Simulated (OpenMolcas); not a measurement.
Multiconfigurational calculation, with input and output: Fe²⁺

- system: Fe²⁺, among 6 point charges of −1.2 e at 1.93 Å, trigonal prism (D3h), axial distortion 1.11, whose field is part of the energies.
- method: state-averaged SS-CASPT2, IPEA shift 0.25, imaginary shift 0.1 hartree, closed shells 3s 3p correlated, active space 6 electrons in the shell 3d, basis ANO-RCC-VDZP, DKH2 scalar Hamiltonian, spin-orbit coupling by RASSI with atomic mean-field integrals (OpenMolcas)

**The input**
```
&GATEWAY
Coord
1

Fe 0.0 0.0 0.0
Basis=ANO-RCC-VDZP
Group=NoSym
NoMove
AngMom=0.0 0.0 0.0
AMFI
XField
6 Angstrom 0
1.571263 0.000000 1.120729 -1.200000
-0.785631 1.360753 1.120729 -1.200000
-0.785631 -1.360753 1.120729 -1.200000
1.571263 0.000000 -1.120729 -1.200000
-0.785631 1.360753 -1.120729 -1.200000
-0.785631 -1.360753 -1.120729 -1.200000
&SEWARD
&RASSCF
FileOrb=start.orb
Symmetry=1
Spin=5
nActEl=6 0 0
Inactive=9
Ras2=5
CIRoot=5 5 1
SDav=5
CIMx=300
Iter=120 100
PrWF=0.3
OrbListing=Nothing
MaxOrb=0
>>> COPY $Project.JobIph JOB001
&RASSCF
FileOrb=start.orb
Symmetry=1
Spin=3
nActEl=6 0 0
Inactive=9
Ras2=5
CIRoot=45 45 1
SDav=45
CIMx=300
Iter=120 100
PrWF=0.3
OrbListing=Nothing
MaxOrb=0
>>> COPY $Project.JobIph JOB002
&RASSCF
FileOrb=start.orb
Symmetry=1
Spin=1
nActEl=6 0 0
Inactive=9
Ras2=5
CIRoot=50 50 1
SDav=50
CIMx=300
Iter=120 100
PrWF=0.3
OrbListing=Nothing
MaxOrb=0
>>> COPY $Project.JobIph JOB003
&RASSI
NrOfJobIphs=3 5 45 50
1 2 3 4 5
1 2 3 4 5 6 7 8 9 10 11 12 13 14 15 16 17 18 19 20 21 22 23 24 25 26 27
28 29 30 31 32 33 34 35 36 37 38 39 40 41 42 43 44 45
1 2 3 4 5 6 7 8 9 10 11 12 13 14 15 16 17 18 19 20 21 22 23 24 25 26 27
28 29 30 31 32 33 34 35 36 37 38 39 40 41 42 43 44 45 46 47 48 49 50
IphNames
JOB001
JOB002
JOB003
EJob
SpinOrbit
DIPRint=1.0
SOCoupling=1000.0
Subsets=2
Property=9
'ANGMOM' 1 'ANGMOM' 2 'ANGMOM' 3 'MLTPL  1' 1 'MLTPL  1' 2 'MLTPL  1' 3
'AMFI' 1 'AMFI' 2 'AMFI' 3
SOProperty=3
'ANGMOM' 1 'ANGMOM' 2 'ANGMOM' 3
>>> COPY JOB001 $Project.JobIph
&CASPT2
Multistate=5 1 2 3 4 5
NoMult
Frozen=5
IPEA=0.25
Imaginary=0.1
MaxIter=60
WThr=0.0 0.3 0.05
PrWF=0.5
NoMix
>>> COPY JOB002 $Project.JobIph
&CASPT2
Multistate=45 1 2 3 4 5 6 7 8 9 10 11 12 13 14 15 16 17 18 19 20 21 22
23 24 25 26 27 28 29 30 31 32 33 34 35 36 37 38 39 40 41 42 43 44 45
NoMult
Frozen=5
IPEA=0.25
Imaginary=0.1
MaxIter=60
WThr=0.0 0.3 0.05
PrWF=0.5
NoMix
>>> COPY JOB003 $Project.JobIph
&CASPT2
Multistate=50 1 2 3 4 5 6 7 8 9 10 11 12 13 14 15 16 17 18 19 20 21 22
23 24 25 26 27 28 29 30 31 32 33 34 35 36 37 38 39 40 41 42 43 44 45 46
47 48 49 50
NoMult
Frozen=5
IPEA=0.25
Imaginary=0.1
MaxIter=60
WThr=0.0 0.3 0.05
PrWF=0.5
NoMix
```

The file start.orb holds starting orbitals from an earlier step. A driver script formed the levels outside the program, from RASSI's spin-orbit matrix and the CASPT2 energies (for multi-state variants, the effective Hamiltonian), averaged over the components of each term or state. The log and the time are those of the CASPT2 step.

Hardware: 1 thread of Arm Neoverse V2, 24 GiB of memory available, shared host.

Launched with:
```bash
OMP_NUM_THREADS=1 MOLCAS_MEM=1689 MOLCAS_PROJECT=a pymolcas a.inp > a.log  # once for each step of the input, in one work folder
```

**Log (extracts)**
```
--- CASPT2 ---
Orbital specifications:
      -----------------------

      Symmetry species                           1
                                                 a
      Frozen orbitals                            5
      Inactive orbitals                          4
      Active orbitals                            5
      Secondary orbitals                        20
      Deleted orbitals                           0
      Number of basis functions                 34
Type of calculation                        SS-CASPT2
      Fock operator                              state-specific
      IPEA shift                                 0.25
      Real shift                                 0.00
      Imaginary shift                            0.10
      The input orbitals will be transformed to quasi-canonical
Reference energy:       -1274.4812676045
      E2 (Non-variational):      -0.3419138163
      Shift correction:          -0.0001921502
      E2 (Variational):          -0.3421059666
      Total energy:           -1274.8233735710
      Residual norm:              0.0000001406
      Reference weight:           0.93897
      Contributions to the CASPT2 correlation energy
      Active & Virtual Only:         -0.1123554287
      One Inactive Excited:          -0.1577474915
      Two Inactive Excited:          -0.0718108961
Reference energy:       -1274.4779650420
      E2 (Non-variational):      -0.3414379804
      Shift correction:          -0.0001733566
      E2 (Variational):          -0.3416113369
      Total energy:           -1274.8195763789
      Residual norm:              0.0000002333
      Reference weight:           0.93972
      Contributions to the CASPT2 correlation energy
      Active & Virtual Only:         -0.1120052821
      One Inactive Excited:          -0.1576417423
      Two Inactive Excited:          -0.0717909560
::    CASPT2 Root  1     Total energy:  -1274.82337357
::    CASPT2 Root  2     Total energy:  -1274.81957638
::    CASPT2 Root  3     Total energy:  -1274.82016161
::    CASPT2 Root  4     Total energy:  -1274.80600537
::    CASPT2 Root  5     Total energy:  -1274.80600557
--- CASPT2 ---
Orbital specifications:
      -----------------------

      Symmetry species                           1
                                                 a
      Frozen orbitals                            5
      Inactive orbitals                          4
      Active orbitals                            5
      Secondary orbitals                        20
      Deleted orbitals                           0
      Number of basis functions                 34
Type of calculation                        SS-CASPT2
      Fock operator                              state-specific
      IPEA shift                                 0.25
      Real shift                                 0.00
      Imaginary shift                            0.10
      The input orbitals will be transformed to quasi-canonical
Reference energy:       -1274.3830483848
      E2 (Non-variational):      -0.3478815472
      Shift correction:          -0.0001763254
      E2 (Variational):          -0.3480578726
      Total energy:           -1274.7311062574
      Residual norm:              0.0000004107
      Reference weight:           0.93866
      Contributions to the CASPT2 correlation energy
      Active & Virtual Only:         -0.1130519395
      One Inactive Excited:          -0.1666179635
      Two Inactive Excited:          -0.0682116443
Reference energy:       -1274.3829039841
      E2 (Non-variational):      -0.3479920445
      Shift correction:          -0.0001808923
      E2 (Variational):          -0.3481729367
      Total energy:           -1274.7310769208
      Residual norm:              0.0000004109
      Reference weight:           0.93846
      Contributions to the CASPT2 correlation energy
      Active & Virtual Only:         -0.1131702236
      One Inactive Excited:          -0.1666199197
      Two Inactive Excited:          -0.0682019011
::    CASPT2 Root  1     Total energy:  -1274.73110626
::    CASPT2 Root  2     Total energy:  -1274.73107692
::    CASPT2 Root  3     Total energy:  -1274.72867361
::    CASPT2 Root  4     Total energy:  -1274.72860132
::    CASPT2 Root  5     Total energy:  -1274.72989439
::    CASPT2 Root  6     Total energy:  -1274.72989607
::    CASPT2 Root  7     Total energy:  -1274.72530986
::    CASPT2 Root  8     Total energy:  -1274.72534288
::    CASPT2 Root  9     Total energy:  -1274.72456294
::    CASPT2 Root 10     Total energy:  -1274.71518662
::    CASPT2 Root 11     Total energy:  -1274.71518688
::    CASPT2 Root 12     Total energy:  -1274.73029764
::    CASPT2 Root 13     Total energy:  -1274.71989646
::    CASPT2 Root 14     Total energy:  -1274.71989764
::    CASPT2 Root 15     Total energy:  -1274.72044457
::    CASPT2 Root 16     Total energy:  -1274.72032779
::    CASPT2 Root 17     Total energy:  -1274.71051772
::    CASPT2 Root 18     Total energy:  -1274.71052994
::    CASPT2 Root 19     Total energy:  -1274.71286364
::    CASPT2 Root 20     Total energy:  -1274.71285967
::    CASPT2 Root 21     Total energy:  -1274.70592117
::    CASPT2 Root 22     Total energy:  -1274.70614505
::    CASPT2 Root 23     Total energy:  -1274.70611858
::    CASPT2 Root 24     Total energy:  -1274.69487170
::    CASPT2 Root 25     Total energy:  -1274.69989906
::    CASPT2 Root 26     Total energy:  -1274.69990094
::    CASPT2 Root 27     Total energy:  -1274.69693355
::    CASPT2 Root 28     Total energy:  -1274.69692133
::    CASPT2 Root 29     Total energy:  -1274.69266934
::    CASPT2 Root 30     Total energy:  -1274.69269690
--- CASPT2 ---
Orbital specifications:
      -----------------------

      Symmetry species                           1
                                                 a
      Frozen orbitals                            5
      Inactive orbitals                          4
      Active orbitals                            5
      Secondary orbitals                        20
      Deleted orbitals                           0
      Number of basis functions                 34
Type of calculation                        SS-CASPT2
      Fock operator                              state-specific
      IPEA shift                                 0.25
      Real shift                                 0.00
      Imaginary shift                            0.10
      The input orbitals will be transformed to quasi-canonical
Reference energy:       -1274.3348285051
      E2 (Non-variational):      -0.3505467503
      Shift correction:          -0.0002282093
      E2 (Variational):          -0.3507749596
      Total energy:           -1274.6856034647
      Residual norm:              0.0000001756
      Reference weight:           0.93689
      Contributions to the CASPT2 correlation energy
      Active & Virtual Only:         -0.1140005237
      One Inactive Excited:          -0.1708000925
      Two Inactive Excited:          -0.0657461341
Reference energy:       -1274.3323805652
      E2 (Non-variational):      -0.3506704775
      Shift correction:          -0.0001886196
      E2 (Variational):          -0.3508590971
      Total energy:           -1274.6832396622
      Residual norm:              0.0000003429
      Reference weight:           0.93733
      Contributions to the CASPT2 correlation energy
      Active & Virtual Only:         -0.1134329053
      One Inactive Excited:          -0.1719264709
      Two Inactive Excited:          -0.0653111013
::    CASPT2 Root  1     Total energy:  -1274.68560346
::    CASPT2 Root  2     Total energy:  -1274.68323966
::    CASPT2 Root  3     Total energy:  -1274.68322044
::    CASPT2 Root  4     Total energy:  -1274.68231501
::    CASPT2 Root  5     Total energy:  -1274.68215691
::    CASPT2 Root  6     Total energy:  -1274.68505111
::    CASPT2 Root  7     Total energy:  -1274.68503399
::    CASPT2 Root  8     Total energy:  -1274.67689079
::    CASPT2 Root  9     Total energy:  -1274.67687962
::    CASPT2 Root 10     Total energy:  -1274.67952527
::    CASPT2 Root 11     Total energy:  -1274.67947304
::    CASPT2 Root 12     Total energy:  -1274.67636375
::    CASPT2 Root 13     Total energy:  -1274.67649932
::    CASPT2 Root 14     Total energy:  -1274.66812767
::    CASPT2 Root 15     Total energy:  -1274.66812748
::    CASPT2 Root 16     Total energy:  -1274.66753758
::    CASPT2 Root 17     Total energy:  -1274.66745586
::    CASPT2 Root 18     Total energy:  -1274.66654189
::    CASPT2 Root 19     Total energy:  -1274.66654759
::    CASPT2 Root 20     Total energy:  -1274.66998514
::    CASPT2 Root 21     Total energy:  -1274.64711298
::    CASPT2 Root 22     Total energy:  -1274.64724761
::    CASPT2 Root 23     Total energy:  -1274.65703351
::    CASPT2 Root 24     Total energy:  -1274.65659520
::    CASPT2 Root 25     Total energy:  -1274.65049428
::    CASPT2 Root 26     Total energy:  -1274.65042733
::    CASPT2 Root 27     Total energy:  -1274.64234488
::    CASPT2 Root 28     Total energy:  -1274.64234215
::    CASPT2 Root 29     Total energy:  -1274.61968345
::    CASPT2 Root 30     Total energy:  -1274.61667300
```

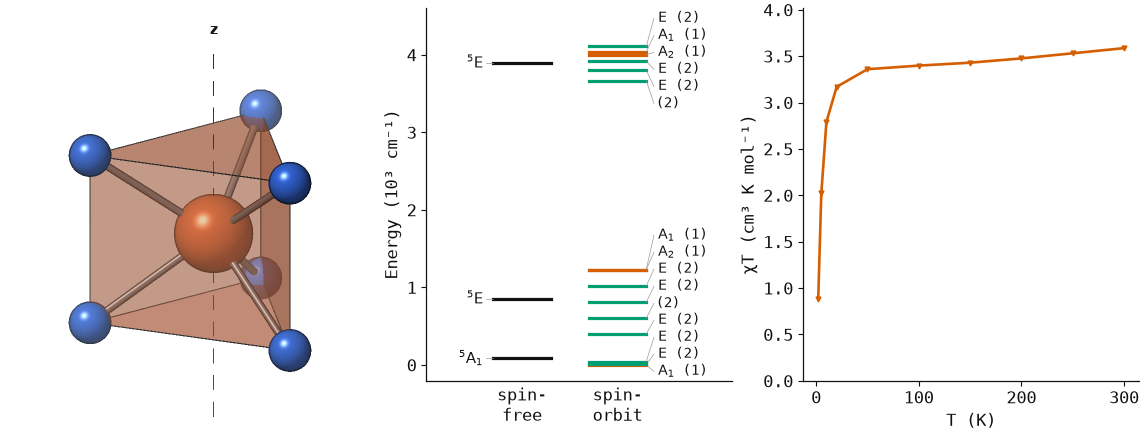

Fe²⁺ (3d⁶) among 6 point charges of −1.2 e at 1.93 Å, arranged as: trigonal prism (D3h), axial distortion 1.11, with its levels and susceptibility. Labels give the representation in O, Td, D4 or D3 as the site allows (double group for half-integer spin) where it could be assigned and, in brackets, the degeneracy; spin-free states, where drawn, share the zero of the spin-orbit levels. Powder susceptibility by Van Vleck's formula. The ground level is A₁, non-degenerate, 100 % from states of spin multiplicity 5. The next level lies at 11 cm⁻¹ (E). The lowest spin-free state is ⁵A₁, from the free-ion D term; of the same spin there follow at 769 cm⁻¹ (⁵E) and 3,810 cm⁻¹ (⁵E) above it. χT is 0.887 cm³ K mol⁻¹ at 2 K and 3.59 at 300 K, an effective moment of 5.36 μB.

**Summary**

- outcome: converged
- energy of the lowest spin-free term: −1274.82337 hartree
- energy of the lowest spin-orbit level: −1274.82377 hartree
- CASPT2 correlation energy: −0.3421 hartree
- largest spread among components of a term: 128.4 cm⁻¹
- lowest reference weight: 0.927
- wall time: 7.3 s

**Notes**

The components of ⁵E, which symmetry makes degenerate, are split by 128 cm⁻¹ in CASPT2. This is an artefact; the levels of such states rest on averages and are uncertain by about as much. To bear in mind: point charges lack covalency, field too small at true ligand charges; small active space favours high spin, ground spin may be wrong.
